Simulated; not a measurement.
# Dielectric function and optical constants of SnS2 (Berndtite-2T), part 2 of 2

What colour and refractive index does SnS2 (Berndtite-2T) have at this level of theory? The cell comes from an older database entry, whose edges can differ from later determinations, mostly by under a per cent.

DFT, PBE, plane-wave PAW, default files, scalar-relativistic, independent-particle optical response without local fields.

So far. Step 2 (Ground state and bands): There is a gap, 1.42 eV on the path, so no carriers' term is needed. The cell is left with a pressure of 4.3 GPa and forces up to 0.25 eV/Å, as it stands unrelaxed at this level.

The database entry behind the starting cell differs from later determinations by our own check (c about 0.5 % short), so it need not match the best structure at ambient conditions.

## (3) Spectrum

The spectrum is a sum over vertical transitions between filled and empty bands at the fixed density, so many empty bands are needed.

This step: DFT, PBE, plane-wave PAW, default files, scalar-relativistic, independent-particle optical response without local fields.

Input file input.yaml:

```yaml
crystal:
  lattice:
    - [3.639, 0.0, 0.0]
    - [-1.8195, 3.1514664444, 0.0]
    - [0.0, 0.0, 5.868]
  atoms:
    - { symbol: Sn, position: [0.0, 0.0, 0.0] }
    - { symbol: S, position: [0.6666666667, 0.3333333333, 0.75] }
    - { symbol: S, position: [0.3333333333, 0.6666666667, 0.25] }
kpoints:
  mp_grid: { grid: [7, 7, 4] }
scf:
  occupations: { method: fixed }
hamiltonian:
  xc: pbe
  pseudopotentials: { kind: paw }
output:
  optics:
    e_range: [0, 20]
    de: 0.05
    sigma: 0.1
    nscf_kmesh: { grid: [9, 9, 5] }
    bands: { spectra_wanted_up_to: 20 }
```

Command:

```console
$ dft run input.yaml --threads 4 --pin off --max-ram 8192MiB --backend cpu --events-out ev --progress --plain --runs-dir out
```

Numbers of over 12 decimals in the logs are rounded to 6 here.

The program printed:

```text
[...]
Crystal: 3 atoms, lattice volume = 67.295 Å³
Basis set: ecut = 420 eV, 1315 PW (Γ)
Bands: 17, of which v1, the nominal top of the filled ones, is band 13 counted from 1 (12 counted from 0)
Symmetry: 12 space group operations
[...]
k-points: 28 of 196
[...]
SCF iter   1: F=—  HF=-7829.398304 eV  |F-HF|=—  |Δ(HF+E_count)|=         —  Δρ=1.12e-3  dr2=7.08e-4  ethr=1.77e-3  ⟨swp⟩=5.0  Hψ=2237  notcnv=0  defer=52
[...]
SCF iter   9: F=-7829.397729 eV  HF=-7829.397729 eV  |F-HF|=1.00e-11  |Δ(HF+E_count)|=  2.82e-11  Δρ=5.36e-8  dr2=2.26e-12  ethr=1.00e-12  ⟨swp⟩=3.0  Hψ=2093  notcnv=0
SCF 1 converged in 9 iterations: F = -7829.397729 eV  dr2 = 2.26e-12
[...]
NSCF: frozen V_eff on 50 k-points
[...]
output.optics: what the bands over the 47 summed would add to eps1, eps2 and the energy-loss function is held between a lower and an upper bound (7 Lanczos steps). eps1, eps2 and their loss function (loss_summed_bands) are given on every row as the summed bands alone make them. Along an axis, on a row where the two bounds hold the loss function to about 1 % of the greater of itself and 0.5 % of |1/eps|, its cell (loss_completed) is given, with the completed eps1 and eps2 that it is formed of (a cell that is left empty reads nan in the table and null in the record). The two bounds hold it so along every axis on all 401 rows up to 20.000 eV. [rest of the remark cut]
SCF converged after 9 iterations
Free energy (F): -7829.397729 eV
[...]
Internal energy: -7829.397729 eV  (E = F + TS)
E sigma→0 (E₀):  -7829.397729 eV
Fermi energy:    6.652985 eV
[...]
--- Band table (eV; the first three rows and the last of 28) ---
  k-point 0: bands = [... 9 lower, 5.9937, 6.2730, 6.2730, 6.6530, 8.6266, 10.3000, 12.0884, 12.0884]
  k-point 1: bands = [... 9 lower, 5.9422, 5.9422, 6.3500, 6.3500, 9.3177, 10.3454, 11.9532, 11.9532]
  k-point 2: bands = [... 9 lower, 5.9054, 5.9054, 6.4127, 6.4127, 9.7838, 10.3835, 11.8265, 11.8265]
  k-point 27: bands = [... 9 lower, 2.7396, 3.4223, 6.1520, 6.3153, 9.6249, 11.9026, 12.2853, 13.6668]
```

The job ended after 50 s (4 threads of Arm Neoverse V1, shared host; peak memory 0.97 GiB; 3.3 min of CPU time).

Numbers from this step:

- electronic dielectric constant ε∞, mean over x, y and z (by symmetry where fewer were run): 8.782
- absorption onset, first axis (α over 10⁴ cm⁻¹, or the direct gap if that lies higher): 1.936 eV
- main peak of Im epsilon, first axis: 5.531 eV
- photocurrent from vertical transitions in a film 500 nm thick on a perfect mirror (two passes), AM1.5G, no front reflection, all carriers collected: 15.57 mA/cm²
- least direct gap on the mesh: 1.936 eV
- bands summed: 47
- spectra valid up to: 29.11 eV
- program's estimate of the k-sum error in Im epsilon: 0.07 %
- electrons in the f-sum: 19.33

The Im ε has structure finer than the step of the table below, so its rows give means over 2 eV, whole bins alone (the curve runs from 0 to 20 eV). Peaks (eV: height): E ∥ x or y 4.3: 16.0, 5.5: 16.7, 6.3: 11.1, 8.9: 6.45; E ∥ z 2.5: 7.03, 5.6: 15.9, 6.3: 17.1.

The Im ε by photon energy; means over each step:

| photon energy (eV) | E ∥ x or y | E ∥ z |
| --- | --- | --- |
| 2 | 1.40 | 3.00 |
| 4 | 10.5 | 4.23 |
| 6 | 11.6 | 13.3 |
| 8 | 4.58 | 5.05 |
| 10 | 2.92 | 3.42 |
| 12 | 1.37 | 1.45 |
| 14 | 0.826 | 0.725 |
| 16 | 0.388 | 0.393 |
| 18 | 0.251 | 0.287 |

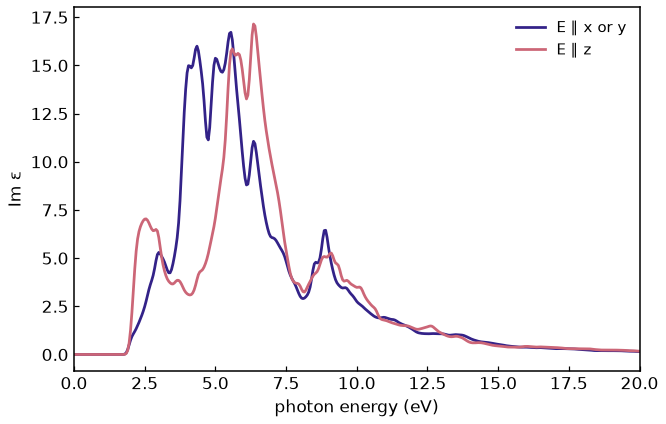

Im ε against photon energy.

Re ε against photon energy:

```csv
photon energy (eV),E ∥ x or y,E ∥ z
0,8.97,8.40
1,9.41,8.91
2,11.9,13.6
3,12.3,6.20
4,14.3,7.77
5,5.95,11.9
6,-3.52,2.90
7,-3.36,-4.90
8,-1.97,-2.52
9,-2.90,-1.34
10,-2.47,-2.31
11,-1.70,-2.05
12,-1.50,-1.40
13,-0.941,-1.29
14,-0.920,-0.956
15,-0.605,-0.559
16,-0.309,-0.237
17,-0.129,-0.114
18,-0.00193,0.0284
19,0.153,0.144
20,0.247,0.213
```

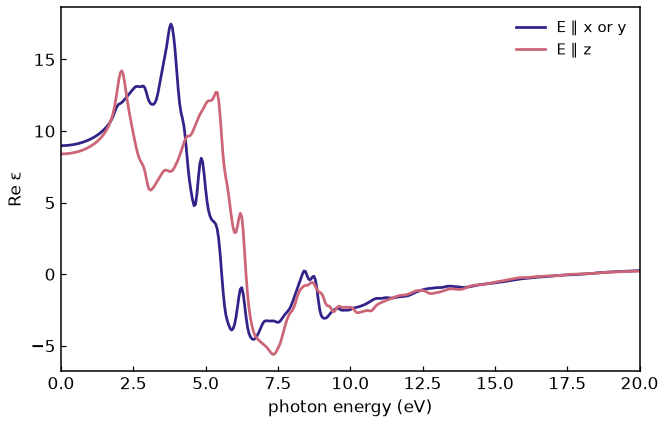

Re ε against photon energy.

The reflectivity at normal incidence has structure finer than the step of the table below, so its rows give means over 1 eV, whole bins alone (the curve runs from 0 to 20 eV). Peaks (eV: height): E ∥ x or y 4.3: 44.8, 5.8: 53.0, 6.7: 54.0, 12.1: 51.2, 15.2: 49.0; E ∥ z 2.1: 34.8, 7.5: 59.6, 10.8: 56.0, 14.0: 55.3.

Reflectivity at normal incidence against photon energy; means over each step:

```
photon energy (eV)  E ∥ x or y (%)  E ∥ z (%)
                 1            26.0       25.0
                 2            29.9       31.5
                 3            33.3       27.4
                 4            42.1       25.8
                 5            43.4       35.2
                 6            49.9       45.9
                 7            51.1       55.8
                 8            40.2       46.0
                 9            42.4       39.1
                10            49.1       47.3
                11            47.4       52.5
                12            49.2       45.8
                13            42.7       47.7
                14            45.7       51.6
                15            48.2       50.6
                16            43.1       37.8
                17            34.1       30.9
                18            27.4       24.1
                19            17.0       17.2
```

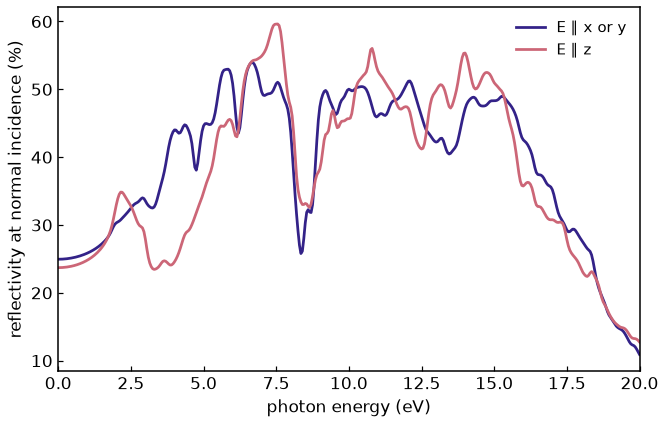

Reflectivity at normal incidence, plotted against photon energy.

The refractive index n and extinction k by photon energy:

```csv
photon energy (eV),"n, E ∥ x or y","k, E ∥ x or y","n, E ∥ z","k, E ∥ z"
0,3.00,0,2.90,0
2,3.45,0.108,3.69,0.169
4,4.17,1.75,2.84,0.555
6,1.85,2.64,2.95,2.41
8,0.903,1.67,0.956,1.85
10,0.783,1.76,0.966,1.80
12,0.484,1.32,0.528,1.30
14,0.403,1.04,0.308,1.03
16,0.300,0.632,0.351,0.601
18,0.354,0.356,0.401,0.364
20,0.517,0.142,0.492,0.171
```

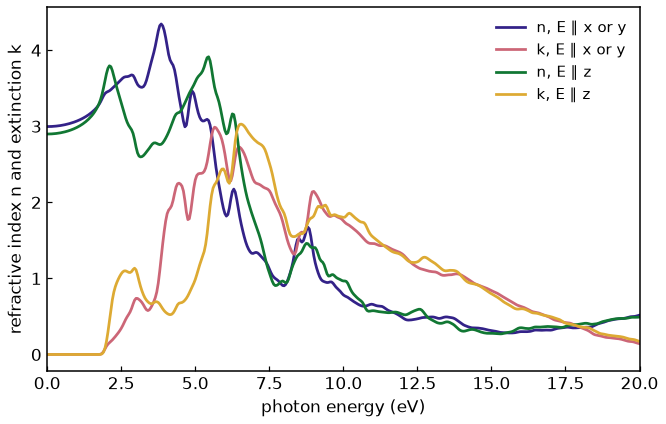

Refractive index n and extinction k against photon energy.

Values under 1 per cm are given as 1. Table of absorption coefficient by photon energy:

```
photon energy (eV)  E ∥ x or y (1/cm)  E ∥ z (1/cm)
              0.00                  1             1
              1.00                  1             1
              2.00              21818         34350
              3.00              2.2e5         3.4e5
              4.00              7.1e5         2.2e5
              5.00              1.2e6         5.0e5
              6.00              1.6e6         1.5e6
              7.00              1.6e6         2.0e6
              8.00              1.4e6         1.5e6
              9.00              2.0e6         1.7e6
             10.00              1.8e6         1.8e6
             11.00              1.6e6         1.7e6
             12.00              1.6e6         1.6e6
             13.00              1.4e6         1.6e6
             14.00              1.5e6         1.5e6
             15.00              1.3e6         1.2e6
             16.00              1.0e6         9.7e5
             17.00              8.3e5         8.6e5
             18.00              6.5e5         6.6e5
             19.00              4.2e5         4.8e5
             20.00              2.9e5         3.5e5
```

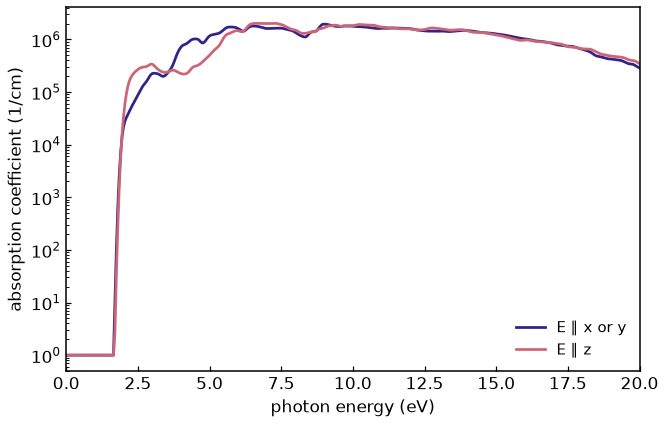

Absorption coefficient, plotted against photon energy.

Optical constants at common wavelengths, from n + ik = √ε:

```
wavelength (nm)  n xy   k xy  R (%) xy     1/α xy   n z    k z  R (%) z      1/α z
           1064  3.10  0.000      26.2  over 1 mm  3.02  0.000     25.3  over 1 mm
            800  3.20  0.000      27.4  over 1 mm  3.16  0.000     27.0  over 1 mm
            633  3.43  0.078      30.1     643 nm  3.61  0.097     32.1     519 nm
            532  3.55  0.250      31.6     169 nm  3.54  0.924     34.0      46 nm
            450  3.66  0.530      33.4      68 nm  3.01  1.080     30.2      33 nm
            365  3.67  0.578      33.7      50 nm  2.68  0.693     23.6      42 nm
            193  1.98  2.701      51.0     5.7 nm  2.84  2.959     51.7     5.2 nm
```

Rows near the edge hang on the gap, which this functional as a rule makes too small, and phonon-assisted absorption is left out.

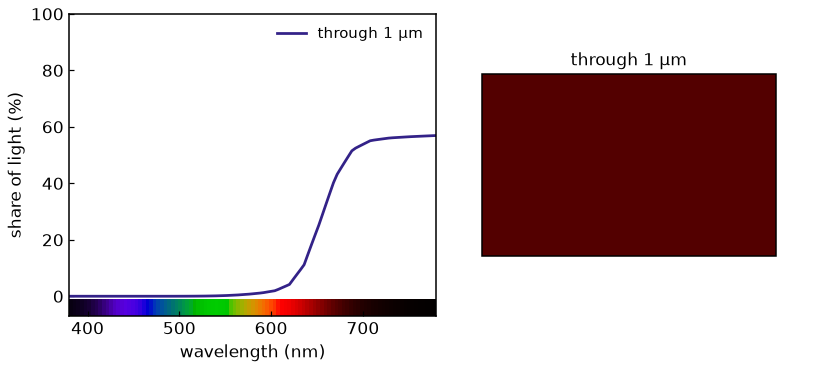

Light through 1 µm across the visible range, with the colour that it makes of daylight (sRGB).

A film 1 µm thick would pass 2 % of daylight and look red, dark in transmission (x = 0.685, y = 0.314). A larger true gap would move the edge to shorter wavelengths and change the colour.

At 1064 nm the birefringence n(z) − n(x) is -0.076: the crystal is uniaxial negative at this level.

The f-sum over the summed bands holds 19.3 of the cell's 26 electrons outside the frozen cores, 12 of which lie in bands more than 12 eV below the Fermi level, whose transitions come at higher energies. Up to 20 eV the strength has a mean oscillator energy of 6.0 eV, close to the main peak.

## (4) Static response with local fields

Perturbation theory gives the static response with local fields and the functional's kernel, and it needs no empty bands.

This step: DFT, PBE, plane-wave PAW, default files, scalar-relativistic, static field response by perturbation theory with local fields.

input.yaml: that of step 3 with these lines changed.

```diff
@@ -16,8 +16,2 @@
   pseudopotentials: { kind: paw }
-output:
-  optics:
-    e_range: [0, 20]
-    de: 0.05
-    sigma: 0.1
-    nscf_kmesh: { grid: [9, 9, 5] }
-    bands: { spectra_wanted_up_to: 20 }
+dielectric: {}
```

The program printed:

```text
[...]
Crystal: 3 atoms, lattice volume = 67.295 Å³
Basis set: ecut = 420 eV, 1315 PW (Γ), exchange–correlation on 50×50×80 points (8 copies of the dense FFT grid, shifted against one another)
Bands: 17, of which v1, the nominal top of the filled ones, is band 13 counted from 1 (12 counted from 0)
Symmetry: 12 space group operations
k-points: 60 of 196 (irreducible under 2 space group operations, time reversal used)
[...]
SCF iter   1: F=—  HF=-7829.398286 eV  |F-HF|=—  |Δ(HF+E_count)|=         —  Δρ=1.12e-3  dr2=7.10e-4  ethr=1.77e-3  ⟨swp⟩=5.0  Hψ=4795  notcnv=0  defer=113
[...]
SCF iter   9: F=-7829.397679 eV  HF=-7829.397679 eV  |F-HF|=1.82e-12  |Δ(HF+E_count)|=  2.00e-11  Δρ=6.29e-8  dr2=3.17e-12  ethr=1.00e-12  ⟨swp⟩=4.0  Hψ=3629  notcnv=0
SCF 1 converged in 9 iterations: F = -7829.397679 eV  dr2 = 3.17e-12
[...]
DFPT response loops at Γ: preconditioner auto → Resta (q_TF=auto, 2.328 Å⁻¹)  ε∞=6.4 (no band partly filled); β = 1.00, the filter's whole step (`scf.mixing.beta` (0.50) is not read by the response loops at its default; to damp them type it under 1.00, their step now; it binds the ground state too); Broyden in place of MSR1
── the response to a field inside a basis, on 8×8×4 k-points: an SCF that follows is theirs, and a resumed run solves both again ──
Bands: 14, of which v1, the nominal top of the filled ones, is band 13 counted from 1 (12 counted from 0)
k-points: 72 of 256 (irreducible under 4 space group operations)
[...]
Eigensolver: Dense (72 Hₖ)
SCF iter   1: F=—  HF=-7829.396801 eV  |F-HF|=—  |Δ(HF+E_count)|=         —  Δρ=1.05e-4  dr2=4.35e-6  ethr=1.00e-1
[...]
SCF iter   3: F=-7829.396803 eV  HF=-7829.396803 eV  |F-HF|=5.29e-8  |Δ(HF+E_count)|=   7.38e-7  Δρ=1.36e-5  dr2=6.98e-8  ethr=3.13e-9
SCF 1 converged in 3 iterations: F = -7829.396803 eV  dr2 = 6.98e-8
[...]
SCF converged after 9 iterations
Free energy (F): -7829.397679 eV
[...]
Internal energy: -7829.397679 eV  (E = F + TS)
E sigma→0 (E₀):  -7829.397679 eV
Fermi energy:    6.652969 eV
[...]
--- Band table (eV; the first three rows and the last of 60) ---
  k-point 0: bands = [... 9 lower, 5.9937, 6.2731, 6.2731, 6.6530, 8.6266, 10.3000, 12.0884, 12.0884]
  k-point 1: bands = [... 9 lower, 5.9422, 5.9422, 6.3500, 6.3500, 9.3177, 10.3453, 11.9532, 11.9532]
  k-point 2: bands = [... 9 lower, 5.9055, 5.9055, 6.4127, 6.4127, 9.7838, 10.3835, 11.8265, 11.8265]
  k-point 59: bands = [... 9 lower, 3.8030, 4.2000, 5.6031, 6.3564, 9.2203, 11.8226, 12.9527, 13.0715]
--- Dielectric response (ions clamped): 3 representative field directions + reference, inside a basis on a mesh of 256 k-points (Σ response iterations 18) ---
  ε∞ (high-frequency dielectric tensor):
        8.421081     0.000000     0.000000
        0.000000     8.421081     0.000000
        0.000000     0.000000     6.146002
  Born effective charges Z* (e; rows j = field, columns β = displacement):
    site 0:
         4.89977    0.00000    0.00000
        -0.00000    4.89977    0.00000
         0.00000   -0.00000    1.85612
    site 1:
        -2.44989   -0.00000   -0.00000
         0.00000   -2.44989   -0.00000
        -0.00000    0.00000   -0.92806
    site 2:
        -2.44989    0.00000   -0.00000
        -0.00000   -2.44989   -0.00000
        -0.00000    0.00000   -0.92806
  Z* charge neutrality: 1.314e-2 e pre-enforcement
  solved inside a basis spanned on kpoints, on 8×8×4 k-points, its susceptibility summed on 14×14×8: ε∞ is read to err by 4.0e-2, Z* by 5.1e-2 e (field_mesh: kpoints solves on kpoints); Z* is corrected for what the basis lacks
```

Elapsed: 32 s, on 4 threads; peak memory 0.67 GiB; 2 min of CPU time.

Numbers from this step:

| Item | Value |
| --- | --- |
| electronic dielectric constant ε∞, mean over x, y and z (by symmetry where fewer were run) | 7.663 |

ε∞ with local fields:

```
8.42 0.00 0.00
0.00 8.42 0.00
0.00 0.00 6.15
```

Diagonal elements. Born, by row:

```csv
atom,Z*xx (e),Z*yy (e),Z*zz (e)
Sn1,4.9,4.9,1.856
S2,-2.45,-2.45,-0.928
S3,-2.45,-2.45,-0.928
```

The principal values of the ε∞ with local fields are 6.15, 8.42 and 8.42.

## (5) What came out

```
gap on the path                                                                                                                                     : 1.42 eV
least direct gap on the path                                                                                                                        : 1.95 eV
electronic dielectric constant ε∞, mean over x, y and z (by symmetry where fewer were run) (independent particles)                                  : 8.78
absorption onset, first axis (α over 10⁴ cm⁻¹, or the direct gap if that lies higher)                                                               : 1.94 eV
main peak of Im epsilon, first axis                                                                                                                 : 5.53 eV
photocurrent from vertical transitions in a film 500 nm thick on a perfect mirror (two passes), AM1.5G, no front reflection, all carriers collected : 15.6 mA/cm²
electronic dielectric constant ε∞, mean over x, y and z (by symmetry where fewer were run) (static response with local fields)                      : 7.66
```

What this shows: At this level (PBE, independent particles) SnS2 has a mean ε∞ = 8.78 (7.66 with local fields) and n = 3.04 at 1550 nm (E ∥ x); absorption sets in near 1.9 eV, and Im ε peaks at 5.5 eV (E ∥ x). The gap is indirect (1.42 eV), so absorption without phonons can begin only at the direct gap of 1.95 eV. Absorption passes 10⁴ cm⁻¹ from the direct gap on, 1.94 eV, inside the visible range. Distinct maxima of Im ε, read by a parabola through the highest points, lie at 4.35 eV (16), 5.02 eV (15), 5.53 eV (17) and 6.36 eV (11) for E ∥ x or y. The static values by axis are 8.97 (xy), 8.40 (z). The f-sum over the summed bands holds 19.3 of the cell's 26 electrons outside the frozen cores, 12 of which lie in bands more than 12 eV below the Fermi level, whose transitions come at higher energies. Up to 20 eV the strength has a mean oscillator energy of 6.0 eV, close to the main peak. A film 1 µm thick would pass 2 % of daylight and look red, dark in transmission (x = 0.685, y = 0.314). A larger true gap would move the edge to shorter wavelengths and change the colour. At 1064 nm the birefringence n(z) − n(x) is -0.076: the crystal is uniaxial negative at this level. In the base spectrum excitons and phonon-assisted transitions are missing, and so are local fields; PBE gaps are as a rule too small, which pulls the onset down and ε∞ up. In the base run ε includes the program's bounded estimate of what the bands above those summed add. Spin-orbit coupling is left out although heavy atoms are present.

[Logs are printed without paths, hosts, clocks, repeated set-up lines and the standing remarks that a program may print on its own settings, such as how far it seeks lower states.]

[Hosts, paths, dates, database ids (printed as entryN), source tags and the programs' standing remarks are cut or masked in the printed files.]
